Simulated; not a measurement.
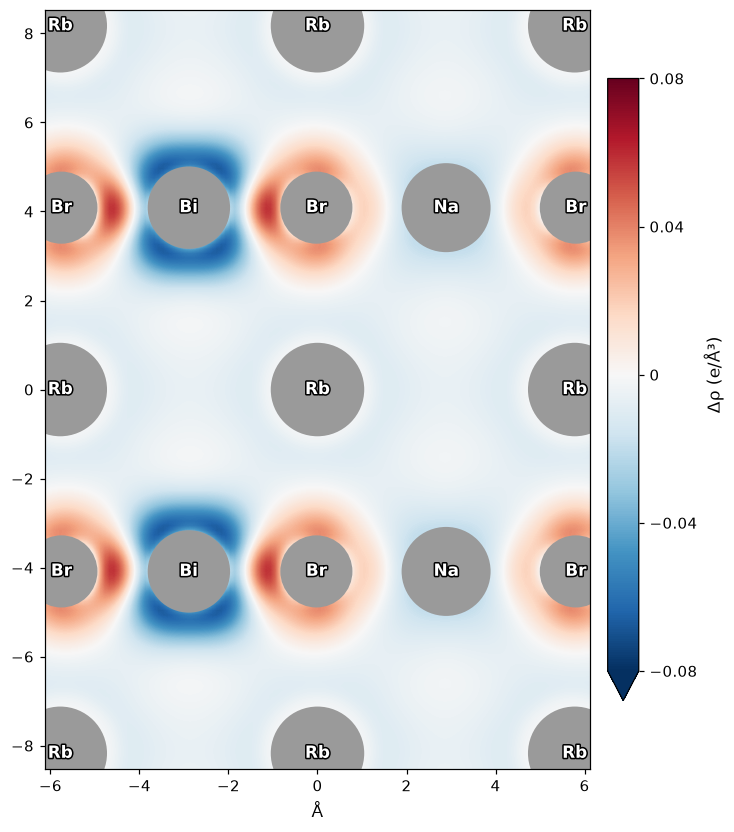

Figure 1: Rb₂NaBiBr₆. Density of the crystal less the sum of free-atom densities: a map on the (101) plane of the conventional cell, with grey discs over the atomic cores. Cores are masked to 1.0 Å (Rb), 1.0 Å (Na), 0.9 Å (Bi) and 0.8 Å (Br).

Space group Fm-3m. The cell comes from a database of computed structures, not from a measurement.

All numbers below come from an electronic-structure code, DFT r2SCAN, scalar-relativistic, plane waves, PAW.

Core electrons are frozen (PAW), so the fields are smoothed inside the atomic spheres.

**Describe the bonding charge.**

Bi–Br (2.86 Å): Δρ is +0.03 e/Å³ at the midpoint.
- Br–Na (2.91 Å): Δρ is +0.007 e/Å³ at the midpoint, so little or no bond charge builds up halfway.
- Over the whole cell, outside the masked cores, the largest gain, 0.06 e/Å³, lies 1.0 Å from a bromine nucleus, and the largest loss, 0.07 e/Å³, lies 1.1 Å from a bismuth nucleus.
- In all about 0.20 e an atom is rearranged against the free atoms.
- Bader charges: Rb +0.91, Na +0.88, Bi +1.55 and Br −0.71 e.

Cost of the run: 26 s on 2 threads of AMD EPYC 9R45 96-Core Processor (Zen 5) (shared host), peak memory 1.7 GiB.
